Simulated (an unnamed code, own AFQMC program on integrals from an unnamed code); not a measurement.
# NHO (singlet): AFQMC on the coupled-cluster ladder at distance N1–O2 = 0.972 Å, cc-pVDZ, part 2 of 2

unnamed code, Gaussian basis, and an in-house AFQMC program on its integrals; all values are calculated; cc-pVDZ, frozen cores.

## 12. UHF

Contents of in.yaml:

```yaml
crystal:
  periodic: [false, false, false]
  atoms:
    - {symbol: N, position_ang: [0.000000, 0.045999, 0.544257]}
    - {symbol: O, position_ang: [0.000000, -0.089061, -0.418314]}
    - {symbol: H, position_ang: [0.000000, 0.774485, -0.923148]}
basis:
  gaussian: {orbitals: cc-pVDZ}
magnetization: {spin_polarized: true, initial_magnetization: 0}
hamiltonian: {xc: hf}
output: {orbitals: {seedname: orbitals}}
```

On the command line:

```sh
$ dft run in.yaml --threads 1 --pin off --events-out ev --progress --plain --max-ram 1382MiB
```

What it wrote:

```text
Functional definition: HF
  name "HF"
  cite "Fock, Z. Phys. 61, 126 (1930) doi:10.1007/BF01340294"
  parent pbe
  exchange = exact_x
  correlation = 0
311 factors; integrals over basis functions are off by at most 1.2e-3 eV
mean field evaluation 1: about -3525.1034 eV, gradient 1.3e1 eV
mean field evaluation 2: about -3525.1070 eV, gradient 1.3e1 eV
mean field evaluation 4: about -3525.9462 eV, gradient 1.5e0 eV
mean field evaluation 8: about -3525.9587 eV, gradient 1.4e-4 eV
mean field evaluation 16: about -3526.0820 eV, gradient 2.8e-1 eV
mean field evaluation 32: about -3525.5365 eV, gradient 2.4e0 eV
mean field evaluation 64: about -3526.0245 eV, gradient 8.2e-1 eV
mean field evaluation 96: about -3526.0696 eV, gradient 1.7e0 eV
mean field -3526.08754654 eV, -129.5813272672 hartree, gradient 2.0e-5 eV, S^2 0.511565; 6 other end points of the search recorded, 0 dependent functions left out
reference -3526.08754654 eV, -129.5813272672 hartree; 8, 8 occupied and 25, 25 virtual orbitals, 311 factors
Total energy: -3526.08754654 eV, -129.5813272672 hartree
```

Wall time 0.24 s (1 thread of Intel Xeon Platinum 8488C (Sapphire Rapids), shared host).

From the report: ⟨S²⟩ of the determinant 0.512 (pure singlet: 0.00). The determinant is far from a pure spin state, so its energy mixes those of several spin states (harmless only where they are near-degenerate, as at dissociation).

## 13. CCSD(T) on UHF

in.yaml: that of step 12 with these lines changed.

```diff
@@ -9,3 +9,2 @@
 magnetization: {spin_polarized: true, initial_magnetization: 0}
-hamiltonian: {xc: hf}
-output: {orbitals: {seedname: orbitals}}
+correlation: {method: ccsd_t, electrons: outside_noble_gas, hamiltonian_folder: ham}
```

The command is unchanged.

What it wrote:

```text
Functional definition: HF
  name "HF"
  cite "Fock, Z. Phys. 61, 126 (1930) doi:10.1007/BF01340294"
  parent pbe
  exchange = exact_x
  correlation = 0
311 factors; integrals over basis functions are off by at most 1.2e-3 eV
mean field evaluation 1: about -3525.1034 eV, gradient 1.3e1 eV
mean field evaluation 2: about -3525.1070 eV, gradient 1.3e1 eV
mean field evaluation 4: about -3525.9462 eV, gradient 1.5e0 eV
mean field evaluation 8: about -3525.9587 eV, gradient 1.4e-4 eV
mean field evaluation 16: about -3526.0820 eV, gradient 2.8e-1 eV
mean field evaluation 32: about -3525.9587 eV, gradient 2.5e-3 eV
mean field evaluation 64: about -3524.4231 eV, gradient 6.6e0 eV
mean field evaluation 96: about -3525.3617 eV, gradient 2.3e0 eV
mean field evaluation 128: about -3526.0869 eV, gradient 1.7e-1 eV
mean field evaluation 160: about -3525.4930 eV, gradient 2.1e0 eV
mean field evaluation 192: about -3525.5428 eV, gradient 1.0e-3 eV
mean field evaluation 224: about -3521.5148 eV, gradient 1.6e1 eV
mean field evaluation 256: about -3525.5428 eV, gradient 2.6e-4 eV
mean field evaluation 288: about -3523.8503 eV, gradient 9.8e0 eV
mean field evaluation 320: about -3522.8688 eV, gradient 6.4e-2 eV
mean field -3526.08754654 eV, -129.5813272672 hartree, gradient 4.7e-6 eV, S^2 0.511565; 11 other end points of the search recorded, 0 dependent functions left out
determinant -3526.08754654 eV, -129.5813272672 hartree, with singles and doubles -3534.88130545 eV, -129.9044919466 hartree
determinant -3525.54276126 eV, -129.5613067774 hartree, with singles and doubles -3533.90097942 eV, -129.8684656297 hartree
determinant -3522.87211287 eV, -129.4631622595 hartree, with singles and doubles -3531.69074350 eV, -129.7872409576 hartree
determinant -3525.95871670 eV, -129.5765928579 hartree, with singles and doubles -3534.98824008 eV, -129.9084217217 hartree
2 core orbitals not correlated: weight in the atoms' cores, before any rotation towards them, 1.000 or more for the frozen orbitals, at most 0.000 for the correlated occupied ones
reference -3526.08754654 eV, -129.5813272672 hartree; 6, 6 occupied and 25, 25 virtual orbitals, 311 factors
second order -8.19573227 eV of doubles, -0.00000000 eV of singles
cycle   1  -8.80012134 eV  change   -6.4e-3 eV  update   1.2e-2
cycle   2  -8.81321084 eV  change   -1.3e-2 eV  update   1.1e-2
cycle   3  -8.83002623 eV  change   -1.7e-2 eV  update   9.2e-3
cycle   4  -8.83770595 eV  change   -7.7e-3 eV  update   7.3e-3
cycle   5  -8.87173828 eV  change   -3.4e-2 eV  update   5.3e-3
cycle   6  -8.88366714 eV  change   -1.2e-2 eV  update   2.9e-3
cycle   7  -8.88287161 eV  change    8.0e-4 eV  update   1.1e-3
cycle   8  -8.88226655 eV  change    6.1e-4 eV  update   3.2e-4
cycle   9  -8.88253469 eV  change   -2.7e-4 eV  update   1.9e-4
cycle  10  -8.88247190 eV  change    6.3e-5 eV  update   7.5e-5
cycle  11  -8.88247969 eV  change   -7.8e-6 eV  update   2.2e-5
cycle  12  -8.88248318 eV  change   -3.5e-6 eV  update   9.3e-6
perturbative correction -0.23431049 eV, -0.0086107518 hartree
Total energy: -3535.20434021 eV, -129.9163632550 hartree
```

Wall time 1 s (1 thread of Intel Xeon Platinum 8488C (Sapphire Rapids), shared host).

From the report: ⟨S²⟩ of the determinant 0.512 (pure singlet: 0.00); correlation -9.1168 eV; T1 0.093; largest double amplitude 0.06. The determinant is far from a pure spin state, so its energy mixes those of several spin states (harmless only where they are near-degenerate, as at dissociation).

This run also writes the integrals to the folder ham.

## 14. CCSDT(Q) on UHF

in.yaml: that of step 13 with these lines changed.

```diff
@@ -9,2 +9,2 @@
 magnetization: {spin_polarized: true, initial_magnetization: 0}
-correlation: {method: ccsd_t, electrons: outside_noble_gas, hamiltonian_folder: ham}
+correlation: {method: ccsdt_q, electrons: outside_noble_gas}
```

Same command.

What it wrote:

```text
Functional definition: HF
  name "HF"
  cite "Fock, Z. Phys. 61, 126 (1930) doi:10.1007/BF01340294"
  parent pbe
  exchange = exact_x
  correlation = 0
575 factors; integrals over basis functions are off by at most 1.4e-7 eV
mean field evaluation 1: about -3525.1034 eV, gradient 1.3e1 eV
mean field evaluation 2: about -3525.1070 eV, gradient 1.3e1 eV
mean field evaluation 4: about -3525.9463 eV, gradient 1.5e0 eV
mean field evaluation 8: about -3525.9588 eV, gradient 1.4e-4 eV
mean field evaluation 16: about -3526.0821 eV, gradient 2.8e-1 eV
mean field evaluation 32: about -3525.9588 eV, gradient 2.5e-3 eV
mean field evaluation 64: about -3524.4228 eV, gradient 6.6e0 eV
mean field evaluation 96: about -3525.3617 eV, gradient 2.3e0 eV
mean field evaluation 128: about -3526.0869 eV, gradient 1.7e-1 eV
mean field evaluation 160: about -3525.4930 eV, gradient 2.1e0 eV
mean field evaluation 192: about -3525.5428 eV, gradient 1.0e-3 eV
mean field evaluation 224: about -3521.5150 eV, gradient 1.6e1 eV
mean field evaluation 256: about -3525.5428 eV, gradient 2.6e-4 eV
mean field evaluation 288: about -3523.8506 eV, gradient 9.8e0 eV
mean field evaluation 320: about -3522.8688 eV, gradient 6.4e-2 eV
mean field -3526.08760110 eV, -129.5813292724 hartree, gradient 4.9e-6 eV, S^2 0.511584; 11 other end points of the search recorded, 0 dependent functions left out
determinant -3526.08760110 eV, -129.5813292724 hartree, with singles and doubles -3534.88135606 eV, -129.9044938064 hartree
determinant -3525.54282635 eV, -129.5613091696 hartree, with singles and doubles -3533.90104644 eV, -129.8684680925 hartree
determinant -3522.87222418 eV, -129.4631663502 hartree, with singles and doubles -3531.69086398 eV, -129.7872453851 hartree
determinant -3525.95875708 eV, -129.5765943418 hartree, with singles and doubles -3534.98829444 eV, -129.9084237196 hartree
2 core orbitals not correlated: weight in the atoms' cores, before any rotation towards them, 1.000 or more for the frozen orbitals, at most 0.000 for the correlated occupied ones
reference -3526.08760110 eV, -129.5813292724 hartree; 6, 6 occupied and 25, 25 virtual orbitals, 575 factors
second order -8.19574683 eV of doubles, -0.00000000 eV of singles
cycle   1  -8.43374699 eV  change   -2.4e-1 eV  update   7.8e-2
cycle   2  -8.80605702 eV  change   -3.7e-1 eV  update   3.8e-2
cycle   3  -9.00713484 eV  change   -2.0e-1 eV  update   3.3e-2
cycle   4  -8.99455693 eV  change    1.3e-2 eV  update   2.3e-2
cycle   5  -9.01119266 eV  change   -1.7e-2 eV  update   1.8e-2
cycle   6  -9.05025210 eV  change   -3.9e-2 eV  update   1.3e-2
cycle   7  -9.06328604 eV  change   -1.3e-2 eV  update   1.1e-2
cycle   8  -9.09314793 eV  change   -3.0e-2 eV  update   9.4e-3
cycle   9  -9.13552780 eV  change   -4.2e-2 eV  update   6.2e-3
cycle  10  -9.14886221 eV  change   -1.3e-2 eV  update   3.7e-3
cycle  11  -9.15973624 eV  change   -1.1e-2 eV  update   2.6e-3
cycle  12  -9.15647284 eV  change    3.3e-3 eV  update   1.3e-3
cycle  13  -9.15624678 eV  change    2.3e-4 eV  update   7.1e-4
cycle  14  -9.15506747 eV  change    1.2e-3 eV  update   5.2e-4
cycle  15  -9.15515302 eV  change   -8.6e-5 eV  update   2.0e-4
cycle  16  -9.15504760 eV  change    1.1e-4 eV  update   1.1e-4
cycle  17  -9.15503808 eV  change    9.5e-6 eV  update   5.9e-5
cycle  18  -9.15500950 eV  change    2.9e-5 eV  update   3.7e-5
cycle  19  -9.15502420 eV  change   -1.5e-5 eV  update   2.2e-5
cycle  20  -9.15502368 eV  change    5.2e-7 eV  update   1.2e-5
cycle  21  -9.15502946 eV  change   -5.8e-6 eV  update   7.5e-6
cycle  22  -9.15501774 eV  change    1.2e-5 eV  update   4.8e-6
cycle  23  -9.15500680 eV  change    1.1e-5 eV  update   2.4e-6
cycle  24  -9.15500008 eV  change    6.7e-6 eV  update   1.1e-6
cycle  25  -9.15499886 eV  change    1.2e-6 eV  update   5.0e-7
perturbative correction -0.02882024 eV, -0.0010591243 hartree
Total energy: -3535.27142020 eV, -129.9188283993 hartree
```

Run time: 11 s. Hardware: 1 thread of Intel Xeon Platinum 8488C (Sapphire Rapids), shared host; peak memory 0.26 GiB.

From the report: ⟨S²⟩ of the determinant 0.512 (pure singlet: 0.00); correlation -9.1838 eV; T1 0.110; largest double amplitude 0.09. The determinant is far from a pure spin state, so its energy mixes those of several spin states (harmless only where they are near-degenerate, as at dissociation).

## 15. Phaseless AFQMC, CISD trial on UHF

It reads the integrals that the CCSD(T) run on this determinant wrote.

On the command line:

```sh
$ afqmc ham --method phaseless --trial cisd --walkers 90 --populations 1 --least-time 40 --time-step 0.005 --steps-per-block 50 --equilibration-blocks 28 --max-blocks 300 --target-error 0.00042 --factor-cut 1e-05 --start spin_pure --seed 1613 --release-times 0.24,0.51,0.99,1.62,2.4 --release-step 0.03 --release-every 4 --taylor-order 6
```

What it wrote:

```text
orbitals 31  electrons 6 6  factors 240 of 311
reference energy -129.58132727 Eh
CCSD correlation -0.32642506 Eh in 17 cycles, weight of the determinant in the CISD state 0.7443
energy of the start -129.856227 Eh
 block  time / (1/Eh)  mean weight  energy / Eh
     1     0.250  1.0002  -129.887402
     2     0.500  0.9989  -129.904621
     3     0.750  1.0011  -129.903422
     4     1.000  1.0006  -129.910131
     5     1.250  1.0020  -129.916563
     6     1.500  1.0025  -129.926424
     7     1.750  0.9972  -129.928756
     8     2.000  1.0027  -129.928962
     9     2.250  0.9978  -129.936301
    10     2.500  0.9971  -129.919095
    17     4.250  0.9995  -129.920584
    25     6.250  1.0018  -129.919754
    33     8.250  1.0023  -129.917755
    41    10.250  0.9989  -129.907886
    49    12.250  1.0005  -129.916122
    57    14.250  0.9980  -129.918256
    65    16.250  1.0005  -129.923450
    73    18.250  0.9995  -129.914073
    81    20.250  1.0015  -129.912767
    89    22.250  1.0018  -129.932812
    97    24.250  1.0000  -129.916429
   105    26.250  0.9997  -129.914638
   113    28.250  0.9977  -129.916966
   121    30.250  0.9984  -129.930067
   129    32.250  0.9987  -129.924551
   137    34.250  1.0002  -129.922020
   145    36.250  1.0016  -129.914607
   153    38.250  0.9990  -129.915806
   161    40.250  0.9997  -129.913984
   169    42.250  1.0015  -129.912108
   177    44.250  0.9987  -129.923174
   185    46.250  1.0005  -129.922719
   193    48.250  1.0015  -129.915364
   201    50.250  0.9994  -129.903614
   209    52.250  0.9985  -129.916175
   217    54.250  0.9975  -129.906704
   225    56.250  1.0003  -129.919828
   233    58.250  0.9992  -129.923529
   241    60.250  1.0006  -129.922106
   249    62.250  0.9982  -129.916365
   257    64.250  1.0027  -129.923702
   265    66.250  0.9997  -129.924651
   273    68.250  0.9983  -129.915862
   281    70.250  1.0015  -129.922563
   289    72.250  0.9994  -129.925300
   297    74.250  1.0008  -129.911605
   305    76.250  1.0029  -129.905737
   313    78.250  1.0037  -129.904940
   321    80.250  1.0014  -129.913707
blocks merged  error / Eh  count
     1  0.000471  300
     2  0.000524  150
     4  0.000547  75
     8  0.000572  37
    16  0.000674  18
    32  0.000768  9
released: time / (1/Eh)  energy / Eh  error  mean overlap
  0.24  -129.919112  0.000991  1.0019
  0.51  -129.918199  0.000710  1.0114
  0.99  -129.919070  0.001007  0.9979
  1.62  -129.920155  0.001191  0.9683
  2.40  -129.919089  0.001949  0.9735
energy -129.918764 +/- 0.000674 Eh
```

Energy -3535.2697 ± 0.0183 eV. Caveats: constraint bias not in the error; error above the target.

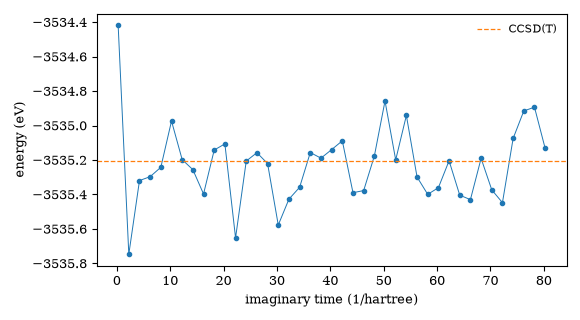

Block energies along the walk.

## 16. All levels side by side

On the RHF determinant, counted from CCSDT(Q) (a yardstick, not exact):

```
                                              level  energy (eV)  from CCSDT(Q) (meV)  statistical error (meV)
                                                 HF   -3525.9587              +9311.5                                  
                                                MP2   -3534.4617               +808.5                                  
                                               CCSD   -3534.9896               +280.7                                  
                                            CCSD(T)   -3535.2293                +40.9                                  
                                           CCSDT(Q)   -3535.2702                  0.0                                  
Phaseless AFQMC, CISD trial, step 0.005, 90 walkers   -3535.2687                 +1.5                     11.0
```

On the UHF determinant, counted from CCSDT(Q) (a yardstick, not exact):

```
                                              level  energy (eV)  from CCSDT(Q) (meV)  statistical error (meV)
                                                 HF   -3526.0875              +9183.9                                  
                                                MP2   -3534.2833               +988.1                                  
                                               CCSD   -3534.9700               +301.4                                  
                                            CCSD(T)   -3535.2043                +67.1                                  
                                           CCSDT(Q)   -3535.2714                  0.0                                  
Phaseless AFQMC, CISD trial, step 0.005, 90 walkers   -3535.2697                 +1.8                     18.3
```

The functionals' totals stand on their own zeros and serve differences with other points: PBE -3540.325 eV; r2SCAN -3542.259 eV; PBE0 -3540.355 eV; B3LYP -3544.094 eV; wB97M-V -3543.098 eV; B2PLYP -3540.850 eV.

## 17. Summary of results

What follows sums up all 2 parts.

| quantity | value |
| --- | --- |
| CCSD(T) on RHF from CCSDT(Q) | +40.9 meV |
| Phaseless AFQMC, CISD trial on RHF from CCSDT(Q) | +1.5 ± 11.0 meV |
| CCSD(T) on UHF from CCSDT(Q) | +67.1 meV |
| Phaseless AFQMC, CISD trial on UHF from CCSDT(Q) | +1.8 ± 18.3 meV |

What this shows: On RHF the phaseless walk with the CISD trial lies +1.5 meV from CCSDT(Q), within three error bars. On UHF the phaseless walk with the CISD trial lies +1.8 meV from CCSDT(Q), within three error bars. Error bars are statistical and leave out the constraint, the time step and what remains of the start.
